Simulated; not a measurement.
# YN: vibrational heat capacity

YN, cubic, space group Fm3̄m (No. 225), a = 4.856 Å. The phonons behind the curve were computed with PBEsol from force constants that density-functional perturbation theory gave on 4 × 4 × 4 wavevectors (a plane-wave cutoff of 420 eV and 12 × 12 × 12 k-points), at the computed lattice constants.

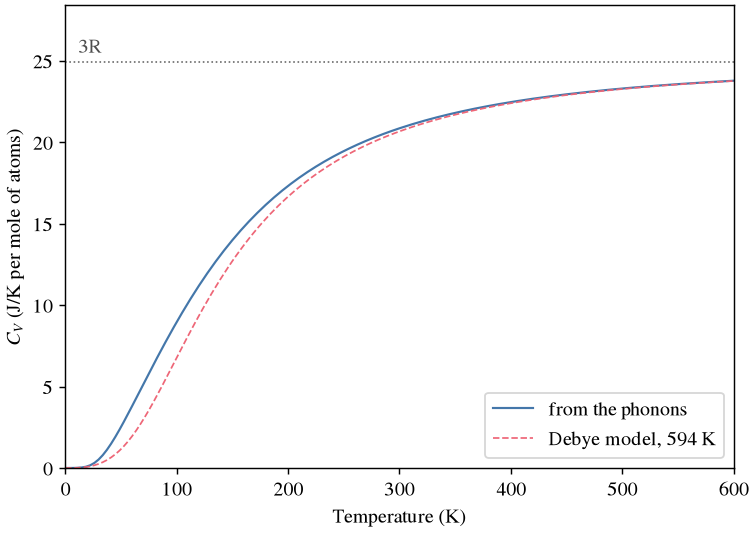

At 300 K the heat capacity is 20.9 J/K per mole of atoms, 84 % of the classical 3R = 24.9. It passes half of the classical value at 133 K. The highest phonon frequency is 564 cm⁻¹, which corresponds to 811 K: far below that temperature the stiffest modes are hardly excited. The dashed line is a Debye model with 594 K, taken from the second moment of the spectrum. It departs most near 86 K, where it is 2.3 J/K lower than the sum over the computed modes. The calculation is harmonic and at constant volume, so a measured heat capacity at constant pressure lies somewhat higher at high temperature.

The run (DFPT phonons, PBEsol, YN, 2 atoms, k-mesh 12×12×12, cutoff 420 eV, q-mesh 4×4×4) took 1.9 min on 4 threads of Arm Neoverse V1, shared host.
